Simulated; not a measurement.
# V_C in SiC (F-43m), charge 0

Wanted: the geometry of V_C at charge 0 in SiC (F-43m), and the states that it brings. We take a cell of 64 host atoms with 1 C taken out.

Method: plane-wave PAW DFT, r2SCAN; relaxation and single points of a defect supercell.

## 1. The structure

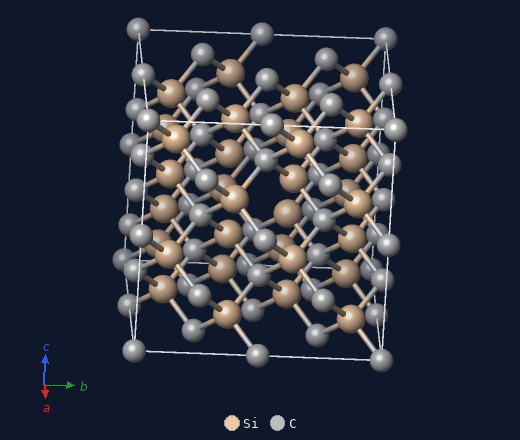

The starting structure, seen slightly off an axis (silicon light orange, carbon light grey). Bonds to atoms that aren't drawn are left out. Some periodic images of atoms are drawn too.

The cell holds 63 atoms: 32 Si and 31 C. Cell: a = 8.713 Å, b = 8.713 Å, c = 8.713 Å, α = 90.0°, β = 90.0°, γ = 90.0°. It derives from SiC (space group F-43m). Nearest the centre at fractional (0.375, 0.375, 0.375): Si11 at 1.89 Å, Si18 at 1.89 Å, Si56 at 1.89 Å, Si33 at 1.89 Å, C30 at 3.08 Å, C22 at 3.08 Å, C14 at 3.08 Å, C13 at 3.08 Å.

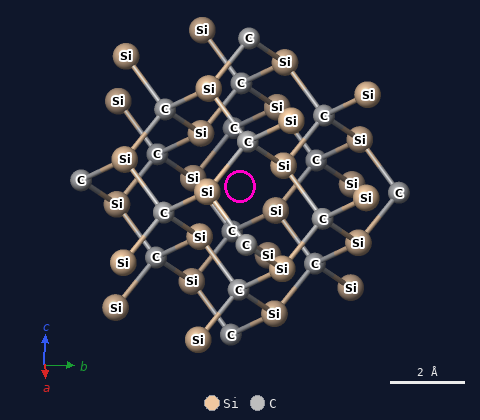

The atoms within 5 Å of the centre. A ring marks the centre wherever it is empty.

Screening for the image-charge correction: ε∞ = 7.06, ε0 = 10.43, computed on the host (DFPT, PBEsol, on the r2SCAN cell), and a cell off the functional's own equilibrium shifts the ionic part.

The cell's shortest repeat is 8.7 Å.

## 2. Geometry, r2SCAN

Random displacements of about 0.05 Å break the site symmetry at the start, so that the relaxation can reach a distorted minimum if there is one. Forces are taken at one point at (¼, ¼, ¼).

q0.relax/input.yaml

```yaml
crystal:
  lattice:
    - [8.71318497, 0.0, 0.0]
    - [0.0, 0.0, -8.71318497]
    - [0.0, 8.71318497, 0.0]
  atoms:
    - { symbol: Si, position: [0.0, 0.0, 0.0] }
    - { symbol: Si, position: [0.0, 0.25, 0.25] }
    - { symbol: Si, position: [0.25, 0.0, 0.25] }
    - { symbol: Si, position: [0.25, 0.25, 0.0] }
    - { symbol: C, position: [0.125, 0.125, 0.375] }
    - { symbol: C, position: [0.125, 0.375, 0.125] }
    - { symbol: C, position: [0.375, 0.125, 0.125] }
    - { symbol: Si, position: [0.0, 0.0, 0.5] }
    - { symbol: Si, position: [0.0, 0.25, 0.75] }
    - { symbol: Si, position: [0.25, 0.0, 0.75] }
    - { symbol: Si, position: [0.25, 0.25, 0.5] }
    - { symbol: C, position: [0.125, 0.125, 0.875] }
    - { symbol: C, position: [0.125, 0.375, 0.625] }
    - { symbol: C, position: [0.375, 0.125, 0.625] }
    - { symbol: C, position: [0.375, 0.375, 0.875] }
    - { symbol: Si, position: [0.0, 0.5, 0.0] }
    - { symbol: Si, position: [0.0, 0.75, 0.25] }
    - { symbol: Si, position: [0.25, 0.5, 0.25] }
    - { symbol: Si, position: [0.25, 0.75, 0.0] }
    - { symbol: C, position: [0.125, 0.625, 0.375] }
    - { symbol: C, position: [0.125, 0.875, 0.125] }
    - { symbol: C, position: [0.375, 0.625, 0.125] }
    - { symbol: C, position: [0.375, 0.875, 0.375] }
    - { symbol: Si, position: [0.0, 0.5, 0.5] }
    - { symbol: Si, position: [0.0, 0.75, 0.75] }
    - { symbol: Si, position: [0.25, 0.5, 0.75] }
    - { symbol: Si, position: [0.25, 0.75, 0.5] }
    - { symbol: C, position: [0.125, 0.625, 0.875] }
    - { symbol: C, position: [0.125, 0.875, 0.625] }
    - { symbol: C, position: [0.375, 0.625, 0.625] }
    - { symbol: C, position: [0.375, 0.875, 0.875] }
    - { symbol: Si, position: [0.5, 0.0, 0.0] }
    - { symbol: Si, position: [0.5, 0.25, 0.25] }
    - { symbol: Si, position: [0.75, 0.0, 0.25] }
    - { symbol: Si, position: [0.75, 0.25, 0.0] }
    - { symbol: C, position: [0.625, 0.125, 0.375] }
    - { symbol: C, position: [0.625, 0.375, 0.125] }
    - { symbol: C, position: [0.875, 0.125, 0.125] }
    - { symbol: C, position: [0.875, 0.375, 0.375] }
    - { symbol: Si, position: [0.5, 0.0, 0.5] }
    - { symbol: Si, position: [0.5, 0.25, 0.75] }
    - { symbol: Si, position: [0.75, 0.0, 0.75] }
    - { symbol: Si, position: [0.75, 0.25, 0.5] }
    - { symbol: C, position: [0.625, 0.125, 0.875] }
    - { symbol: C, position: [0.625, 0.375, 0.625] }
    - { symbol: C, position: [0.875, 0.125, 0.625] }
    - { symbol: C, position: [0.875, 0.375, 0.875] }
    - { symbol: Si, position: [0.5, 0.5, 0.0] }
    - { symbol: Si, position: [0.5, 0.75, 0.25] }
    - { symbol: Si, position: [0.75, 0.5, 0.25] }
    - { symbol: Si, position: [0.75, 0.75, 0.0] }
    - { symbol: C, position: [0.625, 0.625, 0.375] }
    - { symbol: C, position: [0.625, 0.875, 0.125] }
    - { symbol: C, position: [0.875, 0.625, 0.125] }
    - { symbol: C, position: [0.875, 0.875, 0.375] }
    - { symbol: Si, position: [0.5, 0.5, 0.5] }
    - { symbol: Si, position: [0.5, 0.75, 0.75] }
    - { symbol: Si, position: [0.75, 0.5, 0.75] }
    - { symbol: Si, position: [0.75, 0.75, 0.5] }
    - { symbol: C, position: [0.625, 0.625, 0.875] }
    - { symbol: C, position: [0.625, 0.875, 0.625] }
    - { symbol: C, position: [0.875, 0.625, 0.625] }
    - { symbol: C, position: [0.875, 0.875, 0.875] }
  host:
    repeats: [2, 2, 2]
    atoms:
      - { symbol: Si, position: [0.0, 0.0, 0.0] }
      - { symbol: Si, position: [0.0, 0.5, 0.5] }
      # ... 6 more atoms of the perfect host
basis:
  ecutwfc: 500
  xc_grid: 2
hamiltonian:
  xc: r2scan
  pseudopotentials: { kind: paw, paw: { folder: soft_1 } }
kpoints:
  mp_grid: { grid: [1, 1, 1], shift: [0.25, 0.25, 0.25] }
scf:
  occupations: { method: fixed }
  max_iter: 80
output:
  forces: true
  charged_corrections:
    epsilon: 7.06
    static_epsilon: 10.43
    defect_position: [0.375, 0.375, 0.375]
relax:
  f_tol: 0.02
  max_steps: 80
  random_displacement: { amplitude: 0.05, seed: 3980 }
checkpoint:
  write: "../q0.relax.run"
  compress: false
  write_wavefunctions: true
  write_every: 100000
```

The run is started by

```bash
$ dft run input.yaml --threads 8 --pin off --max-ram 15073MiB --backend cpu --events-out ev --progress --plain --runs-dir out
```

Numbers of over 12 decimals in the logs are rounded to 6 here.

What it wrote:

```text
[... repeated set-up lines and file paths are left out, and long positions are rounded to six places ...]
Engine: dft, aarch64-unknown-linux-gnu
Pseudopotentials: kind: paw
Pseudopotential: Si, paw, valence charge 4, recommended cutoff 500 eV (meta_gga), soft_1/Si.paw
Pseudopotential: C, paw, valence charge 4, recommended cutoff 500 eV (meta_gga), soft_1/C.paw
Functional definition: r2SCAN
  parameter k0 = 0.174
  parameter k1 = 0.065
  parameter a1 = 4.9479
  exchange = r2scan_x(k0 = k0, k1 = k1, a1 = a1)
  correlation = r2scan_c
Crystal: 63 atoms, lattice volume = 661.501 Å³
Basis set: ecut = 500 eV, 16831 PW (Γ), exchange–correlation on 128×128×128 points (8 copies of the dense FFT grid, shifted against one another)
Bands: 189, of which v1, the nominal top of the filled ones, is band 126 counted from 1 (125 counted from 0)
Symmetry: 1 space group operations
k-points: 1
Non-local potential: Si, projectors of the file, l = 0: 2, l = 1: 2, l = 2: 1
Non-local potential: C, projectors of the file, l = 0: 2, l = 1: 2, l = 2: 1
PAW form: soft (Blöchl's): semilocal exchange-correlation on the pseudo side does not see the compensation charge
PAW frozen core: Si, regenerated for the run's functional (the file was generated under x = pbe(κ = 0.804, μ = 0.219515), c = pbe(β = 0.066725))
PAW frozen core: C, regenerated for the run's functional (the file was generated under x = pbe(κ = 0.804, μ = 0.219515), c = pbe(β = 0.066725))
PAW one-centre angular grid: Si, 302 points (default); XC on 160 Gauss nodes
PAW one-centre angular grid: C, 302 points (default); XC on 219 of its mesh's 2255 points in the sphere
Initial density: superposition of atomic densities (chi_scale 0.1, normalization cell, long waves kept (reshape's long-wave potential 0.10 eV rms))
Initial wavefunctions: pseudopotential atomic-orbital guess
Functional: x = r2scan, c = r2scan; τ floored in thin density (d = 2e-4 eV/Å³)
SCF iter   1: F=—  HF=-28297.530127 eV  |F-HF|=—  |Δ(HF+E_count)|=         —  Δρ=1.31e-1  dr2=1.42e2  dr2_τ=1.61e1  ethr=3.10e-3  ⟨swp⟩=5.0  Hψ=656  notcnv=0  defer=61
preconditioner: auto → Resta (q_TF=auto, 2.323 Å⁻¹)  ε∞=3.9  [insulator: Δε(μ)=0.254 eV  Ē_g=13.441 eV  n_scr=146 (ndim 8)  ℏωp=22.9 eV  f_vac=0.000  ε∞_Penn≈3.9]
SCF iter   2: F=—  HF=-28262.257384 eV  |F-HF|=—  |Δ(HF+E_count)|=    3.53e1  Δρ=4.82e-2  dr2=1.44e1  dr2_τ=1.62e0  ethr=3.10e-3  ⟨swp⟩=4.0  Hψ=438  notcnv=0  defer=58
SCF iter   3: F=—  HF=-28263.003861 eV  |F-HF|=—  |Δ(HF+E_count)|=   7.46e-1  Δρ=1.87e-2  dr2=1.52e0  dr2_τ=5.00e-2  ethr=3.10e-3  ⟨swp⟩=3.0  Hψ=304  notcnv=0  defer=61
SCF iter   4: F=—  HF=-28263.323878 eV  |F-HF|=—  |Δ(HF+E_count)|=   3.20e-1  Δρ=3.62e-3  dr2=1.75e-1  dr2_τ=4.85e-3  ethr=6.05e-4  ⟨swp⟩=3.0  Hψ=259  notcnv=0  defer=61
SCF iter   5: F=—  HF=-28263.311938 eV  |F-HF|=—  |Δ(HF+E_count)|=   1.19e-2  Δρ=1.74e-3  dr2=3.91e-2  dr2_τ=7.37e-4  ethr=6.94e-5  ⟨swp⟩=3.0  Hψ=169  notcnv=0  defer=61
SCF iter   6: F=—  HF=-28263.310253 eV  |F-HF|=—  |Δ(HF+E_count)|=   1.68e-3  Δρ=5.22e-4  dr2=2.38e-3  dr2_τ=5.65e-5  ethr=1.55e-5  ⟨swp⟩=2.0  Hψ=205  notcnv=0  defer=61
SCF iter   7: F=—  HF=-28263.310842 eV  |F-HF|=—  |Δ(HF+E_count)|=   5.89e-4  Δρ=2.06e-4  dr2=4.50e-4  dr2_τ=8.40e-6  ethr=9.43e-7  ⟨swp⟩=3.0  Hψ=285  notcnv=0  defer=61
SCF iter   8: F=—  HF=-28263.310866 eV  |F-HF|=—  |Δ(HF+E_count)|=   2.41e-5  Δρ=4.33e-5  dr2=1.79e-5  dr2_τ=9.05e-7  ethr=1.78e-7  ⟨swp⟩=3.0  Hψ=252  notcnv=0  defer=61
SCF iter   9: F=-28263.310868 eV  HF=-28263.310868 eV  |F-HF|=1.97e-7  |Δ(HF+E_count)|=   2.36e-6  Δρ=1.11e-5  dr2=1.01e-6  dr2_τ=7.39e-8  ethr=3.97e-9  ⟨swp⟩=5.0  Hψ=541  notcnv=0
SCF 1 converged in 9 iterations: F = -28263.310868 eV  dr2 = 1.01e-6
  greatest PAW one-centre occupation: 0.670 electrons in one spin orbital (limit 2), on the C atom at site 30 (counted from 0), in its partial waves of l = 0
relax step   1: F+E_penalty+E_count = -28263.31086799 eV  Δ(F+E_penalty+E_count) = +0.000e0 eV  max|allowed force component| = 2.088e0 eV/Å  Δτ_max = 0.0000 Å  (9 SCF iters, dr2 threshold 1.00e-5 eV, accepted)
[... the SCF cycles and remarks between the steps are left out from here to the last step ...]
relax step   2: F+E_penalty+E_count = -28265.14453325 eV  Δ(F+E_penalty+E_count) = -1.834e0 eV  max|allowed force component| = 1.088e0 eV/Å  Δτ_max = 0.1142 Å  (6 SCF iters, dr2 threshold 1.00e-4 eV, accepted)
relax step   3: F+E_penalty+E_count = -28265.73924119 eV  Δ(F+E_penalty+E_count) = -5.947e-1 eV  max|allowed force component| = 7.476e-1 eV/Å  Δτ_max = 0.1088 Å  (6 SCF iters, dr2 threshold 7.39e-5 eV, accepted)
relax step   4: F+E_penalty+E_count = -28265.74081437 eV  Δ(F+E_penalty+E_count) = -1.573e-3 eV  max|allowed force component| = 1.107e0 eV/Å  Δτ_max = 0.2000 Å  (6 SCF iters, dr2 threshold 1.00e-4 eV, accepted)
relax step   5: F+E_penalty+E_count = -28265.90434155 eV  Δ(F+E_penalty+E_count) = -1.635e-1 eV  max|allowed force component| = 3.060e-1 eV/Å  Δτ_max = 0.0980 Å  (5 SCF iters, dr2 threshold 1.00e-4 eV, accepted)
relax step   6: F+E_penalty+E_count = -28265.93523325 eV  Δ(F+E_penalty+E_count) = -3.089e-2 eV  max|allowed force component| = 1.233e-1 eV/Å  Δτ_max = 0.0453 Å  (5 SCF iters, dr2 threshold 7.16e-6 eV, accepted)
relax step   7: F+E_penalty+E_count = -28265.94134679 eV  Δ(F+E_penalty+E_count) = -6.114e-3 eV  max|allowed force component| = 4.792e-2 eV/Å  Δτ_max = 0.0220 Å  (5 SCF iters, dr2 threshold 1.16e-6 eV, accepted)
SCF iter   1: F=—  HF=-28265.941674 eV  |F-HF|=—  |Δ(HF+E_count)|=         —  Δρ=3.19e-4  dr2=7.25e-4  dr2_τ=4.89e-4  ethr=3.81e-6  ⟨swp⟩=5.0  Hψ=368  notcnv=0  defer=61
SCF iter   2: F=—  HF=-28265.941664 eV  |F-HF|=—  |Δ(HF+E_count)|=   1.02e-5  Δρ=1.71e-4  dr2=1.70e-4  dr2_τ=2.08e-6  ethr=2.88e-7  ⟨swp⟩=2.0  Hψ=268  notcnv=0  defer=61
SCF iter   3: F=—  HF=-28265.941594 eV  |F-HF|=—  |Δ(HF+E_count)|=   7.00e-5  Δρ=3.50e-5  dr2=6.25e-6  dr2_τ=8.27e-7  ethr=6.75e-8  ⟨swp⟩=2.0  Hψ=238  notcnv=0  defer=59
SCF iter   4: F=—  HF=-28265.942010 eV  |F-HF|=—  |Δ(HF+E_count)|=   4.16e-4  Δρ=8.89e-6  dr2=3.80e-7  dr2_τ=1.61e-8  ethr=2.48e-9  ⟨swp⟩=2.0  Hψ=250  notcnv=0  defer=58
SCF iter   5: F=-28265.942011 eV  HF=-28265.942011 eV  |F-HF|=1.11e-8  |Δ(HF+E_count)|=   2.06e-7  Δρ=1.91e-6  dr2=2.93e-8  dr2_τ=3.51e-9  ethr=3.97e-11  ⟨swp⟩=5.0  Hψ=644  notcnv=0
SCF 8 converged in 5 iterations: F = -28265.942011 eV  dr2 = 2.93e-8
relax step   8: F+E_penalty+E_count = -28265.94201053 eV  Δ(F+E_penalty+E_count) = -6.637e-4 eV  max|allowed force component| = 1.925e-2 eV/Å  Δτ_max = 0.0067 Å  (5 SCF iters, accepted)
NSCF: frozen V_eff on 1 k-points
the band table was solved once a step of the walk had ended and its energy, with any forces and stress, was formed, with the checks that follow a solve (1084 applications of the Hamiltonian). They found nothing against the state; [...]
iter 1 solved again at ethr=1.17e-11 eV; its pass at ethr=3.10e-3 eV (dr2=2.96e-8 eV) is discarded
SCF iter   1: F=—  HF=-28265.942011 eV  |F-HF|=—  |Δ(HF+E_count)|=         —  Δρ=1.90e-6  dr2=2.93e-8  dr2_τ=3.51e-9  ethr=1.17e-11  ⟨swp⟩=1.0  Hψ=527  notcnv=0
SCF iter   2: F=-28265.942011 eV  HF=-28265.942011 eV  |F-HF|=2.29e-9  |Δ(HF+E_count)|=   1.04e-9  Δρ=7.80e-7  dr2=3.75e-9  dr2_τ=3.25e-10  ethr=1.16e-11  ⟨swp⟩=4.0  Hψ=444  notcnv=0
SCF 9 converged in 2 iterations: F = -28265.942011 eV  dr2 = 3.75e-9
NSCF: frozen V_eff on 1 k-points
the band table was solved once a step of the walk had ended and its energy, with any forces and stress, was formed, with the checks that follow a solve (675 applications of the Hamiltonian). They found nothing against the state; [...]
SCF converged after 2 iterations
Free energy (F): -28265.942011 eV
Harris-Foulkes:  -28265.942011 eV  (|F-HF|=2.29e-9)
Internal energy: -28265.942011 eV  (E = F + TS)
E sigma→0 (E₀):  -28265.942011 eV
Fermi energy:    10.479167 eV
--- Per-component energies (eV) ---
  E_band       = 784.337173
  E_kinetic    = 4179.309045
  E_local      = -3078.675707  (includes V_loc(G=0)·N_el)
  E_nonlocal   = 1384.638970
  E_hartree    = 1058.484519
  E_xc         = -3193.788496
  E_vxc        = -3698.325376  (∫ρ·V_xc dr)
  E_paw        = -19735.007782  (= ΣΔE_a)
  E_vpaw       = -291.391540  (= ΣTr[D̂ρ^β])
  E_aug_tail   = 0.000473  (compensation charges beyond the density's cutoff)
  E_vtau       = 171.811938  (kinetic-family band-sum trace: ∫τ·v_τ [+ j·A + Jᵃ·Aᵃ] dr)
  E_ewald      = -8877.689182
  E_core_change = -3.213850  (= ΣΔE_core)
  E_smearing   = -0.000000  (= −TS)
  E_closure    = -0.000000  (closes the sum)
  Σ components = -28265.942011   (vs F -28265.942011, Δ=0.00e0)
--- Forces (eV/Å), atoms counted from 1 ---
  atom   1  Si     0.00010018     0.00144120    -0.00251550
  atom   2  Si    -0.00073563     0.00030276     0.00048738
  [... 2 atoms left out ...]
  atom   5  C     -0.00544130     0.00142835     0.00216309
  atom   6  C      0.00547691     0.00939246    -0.01020555
  [... 4 atoms left out ...]
  atom  11  Si     0.01931301    -0.00787887    -0.00215256
  [... 1 atom left out ...]
  atom  13  C     -0.00506556     0.00075460    -0.00308617
  atom  14  C      0.00345007     0.00628283    -0.00091663
  [... 3 atoms left out ...]
  atom  18  Si    -0.00744010    -0.01337100    -0.00236528
  [... 3 atoms left out ...]
  atom  22  C     -0.00057357     0.00660400     0.00759228
  [... 7 atoms left out ...]
  atom  30  C     -0.00113499    -0.00336125    -0.00277055
  [... 2 atoms left out ...]
  atom  33  Si    -0.01599204     0.01192613     0.00382692
  [... 22 atoms left out ...]
  atom  56  Si     0.00286651     0.00283014     0.00589634
  [... 7 atoms left out ...]
  max |Σ_I F_I| component: 3.12e-3 eV/Å
--- Band table (eV) ---
  k-point 0: bands = ["-6.5822", "-5.7997", "-5.7873", "-5.6760", [... 181 left out ...] "17.8297", "17.8690", "17.9249", "17.9615"]
--- Relaxed structure (8 steps of the walk, 8 accepted, 0 SCFs on fresh bases) ---
  F+E_penalty+E_count = -28265.94201053 eV   max|allowed force component| = 1.925e-2 eV/Å
  atoms:
    - { symbol: Si, position: [-0.000638, 0.000393, -0.000676] }
    - { symbol: Si, position: [0.001513, 0.250615, 0.250591] }
    [... 2 atoms left out ...]
    - { symbol: C, position: [0.120780, 0.118357, 0.371945] }
    - { symbol: C, position: [0.133873, 0.377100, 0.133839] }
    [... 4 atoms left out ...]
    - { symbol: Si, position: [0.257280, 0.235267, 0.486882] }
    [... 1 atom left out ...]
    - { symbol: C, position: [0.132672, 0.372889, 0.616008] }
    - { symbol: C, position: [0.376259, 0.120909, 0.625411] }
    [... 3 atoms left out ...]
    - { symbol: Si, position: [0.265212, 0.511471, 0.265210] }
    [... 3 atoms left out ...]
    - { symbol: C, position: [0.377790, 0.628123, 0.123627] }
    [... 7 atoms left out ...]
    - { symbol: C, position: [0.372724, 0.631274, 0.628365] }
    [... 2 atoms left out ...]
    - { symbol: Si, position: [0.486951, 0.235319, 0.257301] }
    [... 22 atoms left out ...]
    - { symbol: Si, position: [0.488291, 0.517200, 0.488259] }
    [... 7 atoms left out ...]
```

The job ended after 70 s (8 threads of Arm Neoverse N1, shared host; peak memory 1.3 GiB; 8.4 min of CPU time).

Step by step:

| step | energy less that of the first step (eV) | largest force component (eV/Å) |
| --- | --- | --- |
| 1 | 0.0000 | 2.0885 |
| 2 | -1.8337 | 1.0877 |
| 3 | -2.4284 | 0.7476 |
| 4 | -2.4299 | 1.1065 |
| 5 | -2.5935 | 0.3060 |
| 6 | -2.6244 | 0.1233 |
| 7 | -2.6305 | 0.0479 |
| 8 | -2.6311 | 0.0193 |

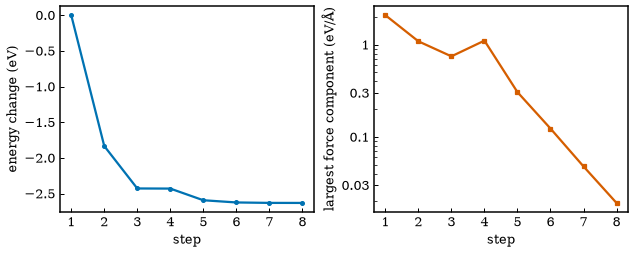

Energy and largest force along the relaxation.

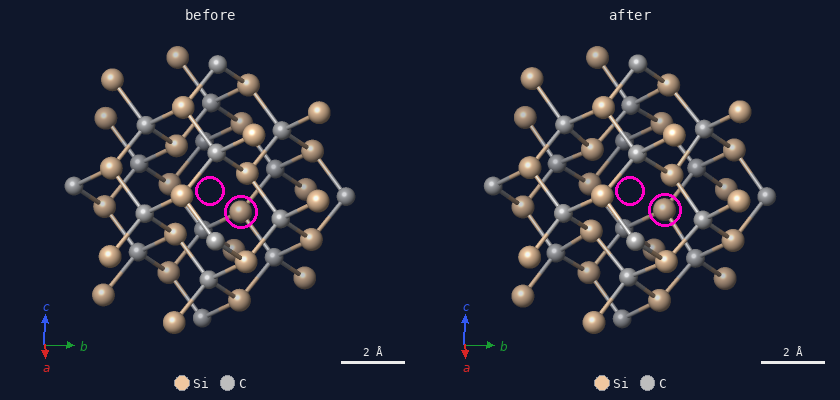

Before and after: the atoms that start within 5 Å of the centre. Si18, which moves most, is ringed if it is among them. A ring with no atom in it marks the empty centre.

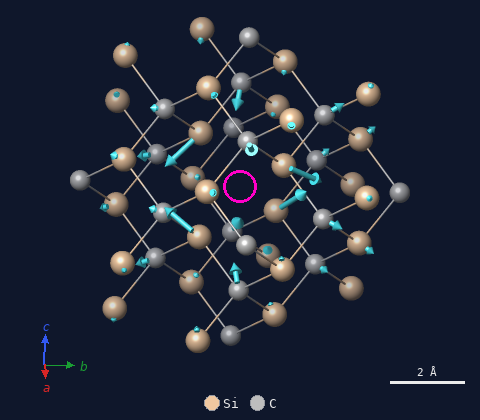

Displacements in the relaxation from the typed sites near the centre, exaggerated, the mean shift taken out; the longest in the cell stands for 0.22 Å. A ring marks the centre wherever it is empty.

The atoms that moved most (Å, from the sites as typed, ahead of the random displacement, the mean shift of all atoms taken out):

| atom | dx | dy | dz | length |
| --- | --- | --- | --- | --- |
| Si18 | 0.136 | 0.136 | -0.101 | 0.217 |
| Si56 | -0.099 | -0.099 | -0.151 | 0.206 |
| Si11 | 0.067 | -0.111 | 0.127 | 0.181 |
| Si33 | -0.111 | 0.067 | 0.126 | 0.181 |
| C6 | 0.080 | 0.080 | -0.020 | 0.115 |
| C45 | -0.076 | -0.076 | -0.027 | 0.110 |
| C13 | 0.070 | -0.075 | 0.017 | 0.104 |
| C37 | -0.075 | 0.070 | 0.017 | 0.104 |

The largest force component ends at 0.0193 eV/Å, within the tolerance of 0.02 eV/Å. The energy fell by 2.63 eV, counted from the randomly displaced start.

The atoms nearest to the centre after the run:

| atom | distance (Å) |
| --- | --- |
| Si18 | 1.801 |
| Si56 | 1.866 |
| Si33 | 1.867 |
| Si11 | 1.867 |
| C45 | 2.969 |
| C6 | 2.972 |
| C13 | 2.978 |
| C37 | 2.978 |

(Part 1 of 2 ends here.)

[Logs are printed without paths, hosts, clocks, repeated set-up lines and the standing remarks that a program may print on its own settings, such as how far it seeks lower states.]

[Hosts, paths, dates, database ids (printed as entryN), source tags and the programs' standing remarks are cut or masked in the printed files.]

[A defect's name tells the site on which it was built; relaxed atoms can leave that site.]

[For some hosts the program warned that the k-mesh of the response run may be too coarse for force constants and the static dielectric constant; such warnings are not shown here.]
